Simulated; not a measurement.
**Effective band structure of Li2ZrN2 with O on a N site**

Wanted: the spectral function A(k,E) of Li2ZrN2 with O on a N site along the parent's path.

Program: an electronic-structure code. Level of theory: DFT, PBEsol, plane-wave PAW, default files, scalar-relativistic. Results are calculated unless marked as measured.

## Step 1: The host crystal

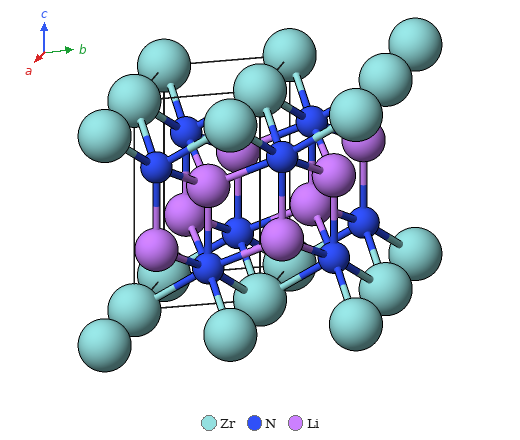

The starting structure, seen slightly off an axis (zirconium light teal, nitrogen blue, lithium purple). 2×2×1 cells are drawn. Bonds to atoms that aren't drawn are left out. Some periodic images of atoms are drawn too.

## Step 2: The host crystal

The perfect host is the reference for the supercell.

File input.yaml:

```yaml
crystal:
  lattice:
    - [3.2783064705, 0.0, 0.0]
    - [-1.6391532353, 2.8390966849, 0.0]
    - [0.0, 0.0, 5.43381109]
  atoms:
    - { symbol: Zr, position: [0.0, 0.0, 0.0] }
    - { symbol: "N", position: [0.3333333333, 0.6666666667, 0.22310477] }
    - { symbol: "N", position: [0.6666666667, 0.3333333333, 0.77689523] }
    - { symbol: Li, position: [0.3333333333, 0.6666666667, 0.61642672] }
    - { symbol: Li, position: [0.6666666667, 0.3333333333, 0.38357328] }
kpoints:
  mp_grid: { grid: [12, 12, 4] }
scf:
  occupations: { method: fermi_dirac, width: 0.02 }
  n_extra_bands: 4
hamiltonian:
  xc: pbesol
  pseudopotentials: { kind: paw }
output:
  forces: true
  stress: true
```

Launch:

```bash
dft run input.yaml --threads 4 --pin off --max-ram 10240MiB --backend cpu --events-out ev --progress --plain --runs-dir out
```

Numbers of over 12 decimals in the logs are rounded to 6 here.

What it wrote:

```text
scf.n_extra_bands = 4 over 14 filled bands (N_el = 28.0): the run solves 18 bands
Engine: dft, x86_64-unknown-linux-gnu
Pseudopotentials: kind: paw
Pseudopotential: Zr, paw, valence charge 12, recommended cutoff 420 eV (normal), Zr.paw
Pseudopotential: N, paw, valence charge 5, recommended cutoff 420 eV (normal), N.paw
Pseudopotential: Li, paw, valence charge 3, recommended cutoff 420 eV (normal), Li.paw
Functional definition: PBEsol
  exchange = pbesol_x
  correlation = pbesol_c
Crystal: 5 atoms, lattice volume = 50.575 Å³
Basis set: ecut = 420 eV, 1003 PW (Γ), exchange–correlation on 48×48×80 points (8 copies of the dense FFT grid, shifted against one another)
Bands: 18, of which v1, the nominal top of the filled ones, is band 14 counted from 1 (13 counted from 0)
Symmetry: 12 space group operations
Space group: P-3m1 (ITA 164), of the structure as read, at distance tolerance 3.7e-5 Å
k-points: 69 of 576
Non-local potential: Zr, projectors of the file, l = 0: 3, l = 1: 2, l = 2: 2, l = 3: 2
Non-local potential: N, projectors of the file, l = 0: 2, l = 1: 2, l = 2: 1
Non-local potential: Li, projectors of the file, l = 0: 3, l = 1: 2, l = 2: 1
PAW form: soft (Blöchl's): semilocal exchange-correlation on the pseudo side does not see the compensation charge
PAW frozen core: Zr, regenerated for the run's functional, and the local potential with it (the file was generated under x = pbe(κ = 0.804, μ = 0.219515), c = pbe(β = 0.066725))
PAW frozen core: N, regenerated for the run's functional, and the local potential with it (the file was generated under x = pbe(κ = 0.804, μ = 0.219515), c = pbe(β = 0.066725))
PAW one-centre angular grid: Zr, 590 points (default); XC on 64 Gauss nodes
PAW one-centre angular grid: N, 110 points (default); XC on 64 Gauss nodes
PAW one-centre angular grid: Li, 110 points (default); XC on 64 Gauss nodes
Initial density: superposition of atomic densities (neutral atoms: chi_scale 0, normalization atom), corrected by the library's trained network
Initial wavefunctions: pseudopotential atomic-orbital guess
Functional: x = pbesol(κ = 0.804, μ = 0.123457), c = pbesol(β = 0.046)
SCF iter   1: F=—  HF=-5297.756547 eV  |F-HF|=—  |Δ(HF+E_count)|=         —  Δρ=1.30e-2  dr2=1.00e-1  ethr=1.77e-3  ⟨swp⟩=5.8  Hψ=5696  notcnv=0
preconditioner: auto → none  [insulator: Δε(μ)=1.522 eV  Ē_g=9.022 eV  σ=0.020 eV  W_gap=1.00  n_scr=10 (ndim 8)  ℏωp=20.9 eV  f_vac=0.000  D(μ)=0.00/eV (n_scr^D=0)  ε∞_Penn≈6.4]
SCF iter   2: F=—  HF=-5297.733761 eV  |F-HF|=—  |Δ(HF+E_count)|=   2.28e-2  Δρ=1.99e-3  dr2=2.38e-3  ethr=3.59e-4  ⟨swp⟩=2.6  Hψ=2430  notcnv=0
SCF iter   3: F=—  HF=-5297.733194 eV  |F-HF|=—  |Δ(HF+E_count)|=   5.67e-4  Δρ=6.69e-4  dr2=1.38e-4  ethr=8.51e-6  ⟨swp⟩=2.1  Hψ=1915  notcnv=0
SCF iter   4: F=—  HF=-5297.733185 eV  |F-HF|=—  |Δ(HF+E_count)|=   8.31e-6  Δρ=2.11e-4  dr2=3.67e-5  ethr=4.93e-7  ⟨swp⟩=2.2  Hψ=2108  notcnv=0
SCF iter   5: F=—  HF=-5297.733216 eV  |F-HF|=—  |Δ(HF+E_count)|=   3.10e-5  Δρ=5.70e-5  dr2=7.35e-7  ethr=1.31e-7  ⟨swp⟩=2.0  Hψ=1645  notcnv=0
SCF iter   6: F=-5297.733217 eV  HF=-5297.733217 eV  |F-HF|=7.06e-9  |Δ(HF+E_count)|=   3.35e-7  Δρ=8.08e-6  dr2=1.58e-8  ethr=3.57e-10  ⟨swp⟩=4.0  Hψ=4401  notcnv=0
SCF 1 converged in 6 iterations: F = -5297.733217 eV  dr2 = 1.58e-8
  greatest PAW one-centre occupation: 1.000 electrons in one spin orbital (limit 2), on the Li atom at site 4 (counted from 0), in its partial waves of l = 0
SCF converged after 6 iterations
Free energy (F): -5297.733217 eV
Harris-Foulkes:  -5297.733217 eV  (|F-HF|=7.06e-9)
Internal energy: -5297.733217 eV  (E = F + TS)
E sigma→0 (E₀):  -5297.733217 eV
Fermi energy:    10.320973 eV
--- Per-component energies (eV) ---
  E_band       = -237.508147
  E_kinetic    = 641.288230
  E_local      = -1318.412788  (includes V_loc(G=0)·N_el)
  E_nonlocal   = 103.171344
  E_hartree    = 426.049275
  E_xc         = -304.230824
  E_vxc        = -374.533715  (∫ρ·V_xc dr)
  E_paw        = -3182.588538  (= ΣΔE_a)
  E_vpaw       = -141.117793  (= ΣTr[D̂ρ^β])
  E_aug_tail   = 0.000231  (compensation charges beyond the density's cutoff)
  E_ewald      = -1663.232065
  E_core_change = 0.221918  (= ΣΔE_core)
  E_smearing   = -0.000000  (= −TS)
  E_closure    = -0.000000  (closes the sum)
  Σ components = -5297.733217   (vs F -5297.733217, Δ=0.00e0)
--- Forces (eV/Å), atoms counted from 1 ---
  atom   1  Zr     0.00000000     0.00000000     0.00000000
  atom   2  N      0.00000000    -0.00000000    -0.15502580
  atom   3  N     -0.00000000     0.00000000     0.15502580
  atom   4  Li    -0.00000000    -0.00000000     0.04986916
  atom   5  Li     0.00000000     0.00000000    -0.04986916
  max |Σ_I F_I| component: 9.25e-18 eV/Å
--- Stress (GPa, compression-positive) ---
       -3.119803      -0.000000      -0.000000
        0.000000      -3.119803       0.000000
       -0.000000       0.000000      -2.149705
  P = ⅓ Tr σ = -2.7964 GPa (-27.964 kbar)
```

Run time: 2.2 s. Hardware: 4 threads of Intel Xeon at 2.60GHz (Ice Lake), shared host; peak memory 0.45 GiB; 4.1 s of CPU time.

Reading the cycles: dr2 is the Hartree energy of the density residual (eV), the measure of convergence; HF is the Harris–Foulkes estimate of the energy, which meets the free energy F at convergence.

This step gave:

| Item | Value |
| --- | --- |
| free energy | -5297.7332 eV |
| Fermi energy | 10.32 eV |
| gap by band count | 1.680 eV |
| symmetry operations | 12 |
| pressure | -2.796 GPa |

The largest force, 0.16 eV/Å, shows that the atoms would still move at this level, mesh and basis. At -2.8 GPa the cell is away from the equilibrium volume of this level: left free, it would shrink.

## Step 3: Relaxation

System of this step: Li8Zr4N7O. The cell holds 20 atoms: 4 Zr, 7 N, 1 O and 8 Li. Its edges and angles: a = 6.346 Å, b = 6.346 Å, c = 6.557 Å, α = 105.0°, β = 105.0°, γ = 117.8°. It derives from Li2ZrN2. How the cell was made: dopant; site: N; dopant: O. Nearest the centre at fractional (0.278, 0.055, 0.333): O10 at 0.00 Å, Li16 at 2.08 Å, Li13 at 2.08 Å, Li14 at 2.08 Å, Li18 at 2.14 Å, Zr3 at 2.25 Å, Zr1 at 2.25 Å, Zr4 at 2.25 Å.

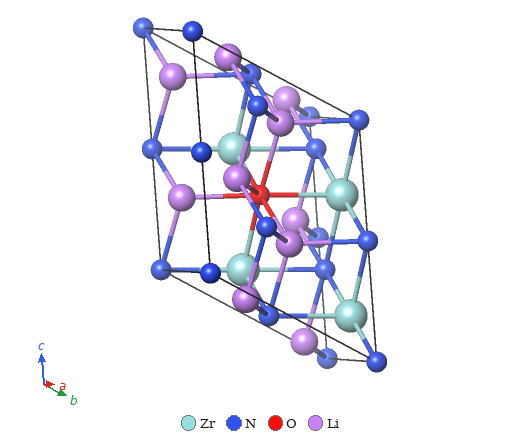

The cell of this step (zirconium light teal, nitrogen blue, oxygen red, lithium purple). Bonds to atoms that aren't drawn are left out. Some periodic images of atoms are drawn too.

Atoms near a foreign or missing neighbour move off the ideal sites, so they are relaxed first.

File input.yaml:

```yaml
crystal:
  lattice:
    - [-1.6391532353, 2.8390966849, -5.43381109]
    - [-1.6391532353, 2.8390966849, 5.43381109]
    - [6.556612941, 0.0, 0.0]
  atoms:
    - { symbol: Zr, position: [0.0, 0.0, 0.0], spin: 0.3 }
    - { symbol: Zr, position: [0.5, 0.5, 0.0] }
    - { symbol: Zr, position: [0.0, 0.0, 0.5], spin: 0.3 }
    - { symbol: Zr, position: [0.5, 0.5, 0.5], spin: 0.3 }
    - { symbol: "N", position: [0.2217809484, 0.4448857184, 0.1666666666] }
    - { symbol: "N", position: [0.7217809483, 0.9448857183, 0.1666666666] }
    - { symbol: "N", position: [0.2217809484, 0.4448857184, 0.6666666666] }
    - { symbol: "N", position: [0.7217809483, 0.9448857183, 0.6666666666] }
    - { symbol: "N", position: [0.7782190516, 0.5551142816, 0.3333333334] }
    - { symbol: O, position: [0.2782190516, 0.0551142816, 0.3333333334], spin: 0.3 }
    - { symbol: "N", position: [0.7782190516, 0.5551142816, 0.8333333333] }
    - { symbol: "N", position: [0.2782190516, 0.0551142816, 0.8333333333] }
    - { symbol: Li, position: [0.0251199733, 0.6415466934, 0.1666666666], spin: 0.3 }
    - { symbol: Li, position: [0.5251199733, 0.1415466934, 0.1666666666], spin: 0.3 }
    - { symbol: Li, position: [0.0251199733, 0.6415466934, 0.6666666666] }
    - { symbol: Li, position: [0.5251199733, 0.1415466934, 0.6666666666], spin: 0.3 }
    - { symbol: Li, position: [0.9748800266, 0.3584533066, 0.3333333334] }
    - { symbol: Li, position: [0.4748800266, 0.8584533066, 0.3333333334], spin: 0.3 }
    - { symbol: Li, position: [0.9748800266, 0.3584533066, 0.8333333333] }
    - { symbol: Li, position: [0.4748800266, 0.8584533066, 0.8333333333] }
magnetization:
  spin_polarized: true
kpoints:
  mp_grid: { grid: [4, 4, 4] }
scf:
  occupations: { method: fermi_dirac, width: 0.02 }
  n_extra_bands: 16
hamiltonian:
  xc: pbesol
  pseudopotentials: { kind: paw }
output:
  forces: true
relax:
  f_tol: 0.04
  max_steps: 40
```

What it wrote:

```text
Warning: the band count 73 (scf.n_extra_bands) hosts the net moment |M| = 2.4000 μB (N_el = 113) but caps the reachable moment at 2·n_bands − N_el = 33.0000 μB, below the 78 bands that the automatic rule leaves for it — a moment growing past the seed, or the majority channel's smearing tail, pins there with fewer empty majority states than that count leaves; raise or omit scf.n_extra_bands unless the cap is intended
[...]
Crystal: 20 atoms, lattice volume = 202.299 Å³
Basis set: ecut = 420 eV, 3919 PW (Γ), exchange–correlation on 90×90×90 points (8 copies of the dense FFT grid, shifted against one another)
Bands: 73, of which v1, the nominal top of the filled ones, is band 57 counted from 1 (56 counted from 0)
Symmetry: 2 space group operations
[...]
k-points: 24 of 64 (time reversal used)
[...]
Starting moments: Σ|m| = 2.4 μB on 8 of 20 sites
[...]
SCF iter   1: F=—  HF=-21377.033935 eV  |F-HF|=—  |Δ(HF+E_count)|=         —  Δρ=4.40e-2 (↑4.40e-2 ↓3.67e-2)  dr2=1.96e1  dr2_m=1.32e-1  M=0.211 μB ∫|m|=0.452 μB  β_m=0.30  ethr=3.10e-3  ⟨swp⟩=6.5  Hψ=13551  notcnv=0  defer=85
[...]
spin=Collinear: Kerker preconditioning applied to the charge; magnetization (m = ρ↑ − ρ↓) channel mixes plain (no charge-response kernel on spin).
SCF iter   2: F=—  HF=-21373.338682 eV  |F-HF|=—  |Δ(HF+E_count)|=    3.70e0  Δρ=2.44e-2 (↑2.44e-2 ↓1.98e-2)  dr2=7.33e0  dr2_m=7.14e-2  M=0.148 μB ∫|m|=0.366 μB  β_m=0.47  ethr=3.10e-3  ⟨swp⟩=2.1  Hψ=5977  notcnv=0  defer=408
[...]
SCF iter  12: F=-21372.734348 eV  HF=-21372.734349 eV  |F-HF|=1.29e-6  |Δ(HF+E_count)|=   1.84e-6  Δρ=1.43e-5 (↑1.42e-5 ↓1.43e-5)  dr2=1.98e-6  dr2_m=2.36e-9  M=-0.000 μB ∫|m|=0.000 μB  ethr=6.52e-9  ⟨swp⟩=1.0  Hψ=8634  notcnv=0
WARN: the starting moments were not kept: the SCF closed with an absolute magnetisation of 2.1e-4 μB, where they sum to 2.4 μB in size (8 sites). That is at most 0.1 of that sum. Measured as dr2_m measures the in/out step, that magnetisation stands 1.4e-9 eV from none, at or under the dr2_threshold of 4.0e-5 eV: it is no larger than a step whose dr2_m would equal this threshold. The system may hold no moment; this SC [...]
SCF 1 converged in 12 iterations: F = -21372.734348 eV  dr2 = 1.98e-6
[...]
relax step   1: F+E_penalty+E_count = -21372.73434771 eV  Δ(F+E_penalty+E_count) = +0.000e0 eV  max|allowed force component| = 1.301e0 eV/Å  Δτ_max = 0.0000 Å  (12 SCF iters, dr2 threshold 4.00e-5 eV, accepted)
[...]
Starting moments: Σ|m| = 2.4 μB on 8 of 20 sites; this step starts from the density that it was given
[...]
iter 1 solved again at ethr=1.53e-4 eV; its pass at ethr=3.10e-3 eV (dr2=1.73e-1 eV) is discarded
[...]
SCF iter   6: F=-21372.780918 eV  HF=-21372.780929 eV  |F-HF|=1.12e-5  |Δ(HF+E_count)|=   2.99e-5  Δρ=3.96e-5 (↑3.88e-5 ↓3.96e-5)  dr2=1.94e-5  dr2_m=6.19e-8  M=0.000 μB ∫|m|=0.000 μB  ethr=8.85e-8  ⟨swp⟩=2.0  Hψ=10142  notcnv=0
the starting moments were not kept: the SCF closed with an absolute magnetisation of 1.5e-4 μB, where they sum to 2.4 μB in size (8 sites). That is at most 0.1 of that sum. Measured as dr2_m measures the in/out step, that magnetisation stands 1.5e-9 eV from none, at or under the dr2_threshold of 1.0e-4 eV: it is no larger than a step whose dr2_m would equal this threshold.
SCF 2 converged in 6 iterations: F = -21372.780918 eV  dr2 = 1.94e-5
[...]
relax step   2: F+E_penalty+E_count = -21372.78091791 eV  Δ(F+E_penalty+E_count) = -4.657e-2 eV  max|allowed force component| = 1.290e0 eV/Å  Δτ_max = 0.0950 Å  (6 SCF iters, dr2 threshold 1.00e-4 eV, accepted)
SCF iter   1: F=—  HF=-21372.917908 eV  |F-HF|=—  |Δ(HF+E_count)|=         —  Δρ=2.83e-3 (↑2.60e-3 ↓2.83e-3)  dr2=6.35e-2  dr2_m=1.43e-3  M=0.001 μB ∫|m|=0.015 μB  β_m=0.65  ethr=4.88e-4  ⟨swp⟩=4.0  Hψ=7226  notcnv=0  defer=406
[...]
SCF iter   6: F=-21372.903927 eV  HF=-21372.903932 eV  |F-HF|=4.76e-6  |Δ(HF+E_count)|=   1.06e-5  Δρ=2.46e-5 (↑2.39e-5 ↓2.46e-5)  dr2=6.91e-6  dr2_m=4.63e-8  M=0.000 μB ∫|m|=0.000 μB  ethr=4.96e-8  ⟨swp⟩=1.6  Hψ=8702  notcnv=0
[...]
SCF 3 converged in 6 iterations: F = -21372.903927 eV  dr2 = 6.91e-6
relax step   3: F+E_penalty+E_count = -21372.90392734 eV  Δ(F+E_penalty+E_count) = -1.230e-1 eV  max|allowed force component| = 2.675e-1 eV/Å  Δτ_max = 0.0476 Å  (6 SCF iters, dr2 threshold 1.00e-4 eV, accepted)
[...]
relax step   4: F+E_penalty+E_count = -21372.90573701 eV  Δ(F+E_penalty+E_count) = -1.810e-3 eV  max|allowed force component| = 1.412e-1 eV/Å  Δτ_max = 0.0275 Å  (7 SCF iters, dr2 threshold 4.47e-6 eV, accepted)
[...]
relax step   5: F+E_penalty+E_count = -21372.91371683 eV  Δ(F+E_penalty+E_count) = -7.980e-3 eV  max|allowed force component| = 4.098e-2 eV/Å  Δτ_max = 0.0180 Å  (8 SCF iters, accepted)
[...]
relax step   6: F+E_penalty+E_count = -21372.91450467 eV  Δ(F+E_penalty+E_count) = -7.878e-4 eV  max|allowed force component| = 5.558e-2 eV/Å  Δτ_max = 0.0147 Å  (10 SCF iters, accepted)
SCF iter   1: F=—  HF=-21372.915079 eV  |F-HF|=—  |Δ(HF+E_count)|=         —  Δρ=3.07e-4 (↑2.72e-4 ↓3.07e-4)  dr2=7.37e-4  dr2_m=7.59e-5  M=-0.000 μB ∫|m|=0.002 μB  β_m=0.65  ethr=4.82e-6  ⟨swp⟩=2.0  Hψ=6362  notcnv=0  defer=406
[...]
SCF iter   8: F=-21372.914975 eV  HF=-21372.914975 eV  |F-HF|=6.59e-8  |Δ(HF+E_count)|=   2.57e-8  Δρ=2.04e-6 (↑2.04e-6 ↓2.04e-6)  dr2=7.30e-8  dr2_m=1.33e-12  M=0.000 μB ∫|m|=0.000 μB  ethr=4.81e-11  ⟨swp⟩=1.9  Hψ=9076  notcnv=0
[...]
SCF 7 converged in 8 iterations: F = -21372.914975 eV  dr2 = 7.30e-8
relax step   7: F+E_penalty+E_count = -21372.91497541 eV  Δ(F+E_penalty+E_count) = -4.707e-4 eV  max|allowed force component| = 1.075e-2 eV/Å  Δτ_max = 0.0048 Å  (8 SCF iters, accepted)
SCF converged after 8 iterations
Magnetization: 0.0000 μB (56.5000 up, 56.5000 down)
Absolute magnetization: 0.0000 μB (∫|ρ↑−ρ↓|, with the PAW one-centre terms)
[...]
Per-site moments (μB) at R_I (Å): [(3.255707412565597e-9, 0.913812), (2.142800252413135e-9, 0.930372), (3.0754269403836224e-9, 0.912489), (3.07542688321321e-9, 0.912489), (2.8474466774304803e-8, 0.851399), (2.8474466747920014e-8, 0.851399), (-4.3318767968337476e-8, 0.846261), (2.2911006350801126e-9, 0.858028), (3.305189728699052e-8, 0.848646), (2.0916713119092683e-8, 0.846830), (-3.019422303658995e-8, 0.853621), (-3. [...]
Free energy (F): -21372.914975 eV
[...]
Internal energy: -21372.910263 eV  (E = F + TS)
E sigma→0 (E₀):  -21372.912619 eV
Entropy (-TS):   -0.004712 eV (-0.236 meV/atom)
Fermi energy:    11.334633 eV
[...]
--- Forces (eV/Å), atoms counted from 1 ---
  atom   1  Zr     0.00397199     0.00229323     0.00058642
  atom   2  Zr     0.00462441     0.00266990    -0.01074932
  atom   3  Zr    -0.00108260    -0.00285439     0.00565713
  atom   4  Zr    -0.00301327     0.00048963     0.00565713
  atom   5  N      0.00286105    -0.00391513    -0.00272788
  atom   6  N     -0.00196008     0.00443531    -0.00272788
  atom   7  N     -0.00380541    -0.00219705     0.00081614
  atom   8  N     -0.00160210    -0.00092497    -0.00088795
  atom   9  N     -0.00112949    -0.00065211    -0.00284312
  atom  10  O     -0.00120485    -0.00069562    -0.00249831
  atom  11  N     -0.00064181    -0.00457875     0.00255137
  atom  12  N     -0.00428622     0.00173355     0.00255137
  atom  13  Li     0.00141376     0.00348071     0.00049059
  atom  14  Li     0.00372126    -0.00051600     0.00049059
  atom  15  Li    -0.00077893    -0.00044971     0.00128419
  atom  16  Li     0.00315614     0.00182220    -0.00231033
  atom  17  Li    -0.00095600    -0.00055195     0.00267381
  atom  18  Li    -0.00315167    -0.00181962     0.00064372
  atom  19  Li     0.00247536     0.00026730     0.00069572
  atom  20  Li     0.00146917     0.00201008     0.00069572
  max |Σ_I F_I| component: 8.07e-5 eV/Å
--- Relaxed structure (7 steps of the walk, 7 accepted, 0 SCFs on fresh bases) ---
  F+E_penalty+E_count = -21372.91497541 eV   max|allowed force component| = 1.075e-2 eV/Å
  atoms:
    - { symbol: Zr, position: [-0.00612419, -0.000780708, -0.0069049] }
    - { symbol: Zr, position: [0.499926, 0.499947, -0.000126656] }
    - { symbol: Zr, position: [-0.00556276, -0.00123626, 0.503527] }
    - { symbol: Zr, position: [0.504764, 0.509090, 0.503527] }
    - { symbol: N, position: [0.220418, 0.445548, 0.167956] }
    - { symbol: N, position: [0.722408, 0.947538, 0.167956] }
    - { symbol: N, position: [0.221088, 0.443239, 0.664327] }
    - { symbol: N, position: [0.719280, 0.946528, 0.665809] }
    - { symbol: N, position: [0.779303, 0.556193, 0.335496] }
    - { symbol: O, position: [0.287046, 0.046402, 0.333448] }
    - { symbol: N, position: [0.779949, 0.556336, 0.832680] }
    - { symbol: N, position: [0.276344, 0.052731, 0.832680] }
    - { symbol: Li, position: [0.019581, 0.636618, 0.165395] }
    - { symbol: Li, position: [0.528777, 0.145814, 0.165395] }
    - { symbol: Li, position: [0.022787, 0.642204, 0.664991] }
    - { symbol: Li, position: [0.526331, 0.144354, 0.670685] }
    - { symbol: Li, position: [0.978574, 0.356742, 0.335317] }
    - { symbol: Li, position: [0.474502, 0.856065, 0.330567] }
    - { symbol: Li, position: [0.978925, 0.361954, 0.833638] }
    - { symbol: Li, position: [0.471684, 0.854713, 0.833638] }
```

It took 80 s on 4 threads; peak memory 1.1 GiB; 5.1 min of CPU time.

(Part 1 of 3 ends here.)

[Logs are printed without paths, hosts, clocks, repeated set-up lines and the standing remarks that a program may print on its own settings, such as how far it seeks lower states.]

[Hosts, paths, dates, database ids (printed as entryN), source tags and the programs' standing remarks are cut or masked in the printed files.]

[Maps of the electrostatic potential energy from the program leave out the sawtooth potential of an applied field or a dipole correction, so their vacuum need not be flat; work functions include it.]
